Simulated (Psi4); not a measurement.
**wB97X/6-311+G(d,p) run of SiH2Cl2 (dichlorosilane (DCS))**

We compute energy and gradient of SiH2Cl2 (dichlorosilane (DCS)). 

The results are computed with Psi4 1.11.

5 further runs of the same task are left out: 4 that didn't finish, 1 set aside as unsound or not needed.

**1. Starting point**

SiH2Cl2 has 5 atoms, charge 0, and is taken as a singlet. As SMILES, `Cl[SiH2]Cl`. The shape is that of a PBE0-D4/def2-TZVP optimisation.

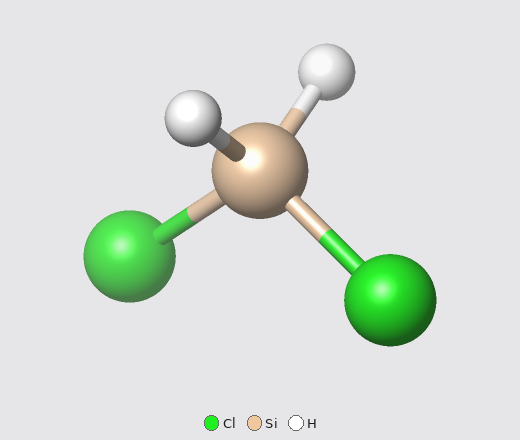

Viewed from a chosen angle; chlorine green, silicon light orange, hydrogen white.

**2. Energy and gradient at wB97X/6-311+G(d,p)**

File input.dat:

```
memory 1600 MB

molecule molecule1 {
  0 1
  Cl
  Si 1 2.040315
  Cl 2 2.040214 1 110.1195
  H 2 1.475546 3 108.49111 1 118.60252
  H 2 1.475545 4 112.73729 3 -120.18519
  symmetry c1
}

set basis 6-311+G**
set puream true
set e_convergence 1e-09
set d_convergence 1e-08
set scf_type pk
set dft_radial_points 99
set dft_spherical_points 590

e, wfn = gradient('wb97x', return_wfn=True)
oeprop(wfn, 'LOWDIN_CHARGES', 'WIBERG_LOWDIN_INDICES', 'DIPOLE', title='WB97X')
```

Command:

```
psi4 -n 1 input.dat output.dat
```

What values should one expect? Wanted: total energy; dipole moment; HOMO energy; LUMO energy; HOMO–LUMO gap; largest force on an atom.

**Answer.** As computed:

Level: wB97X/6-311+G**.

| quantity | value |
| --- | --- |
| total energy | -1211.20316 Eh |
| dipole moment | 1.69 D |
| HOMO energy | -11.64 eV |
| LUMO energy | 1.49 eV |
| HOMO–LUMO gap | 13.12 eV |
| largest force on an atom | 0.289 eV/Å |

The largest force is 0.29 eV/Å: the shape isn't a stationary point for this species at this level. The measured dipole moment is 1.13 D (NIST CCCBDB); the computed value is 0.56 D (49 %) too high.

**Sources of the measured values.**

NIST CCCBDB quotes, for the gas: dipole moment 1.13 D.

The Psi4 run behind this (5 atoms in its input) took 46 s (wall time) on one thread of Intel Xeon Platinum 8259CL (Skylake/Cascade Lake). The host was shared with other jobs.
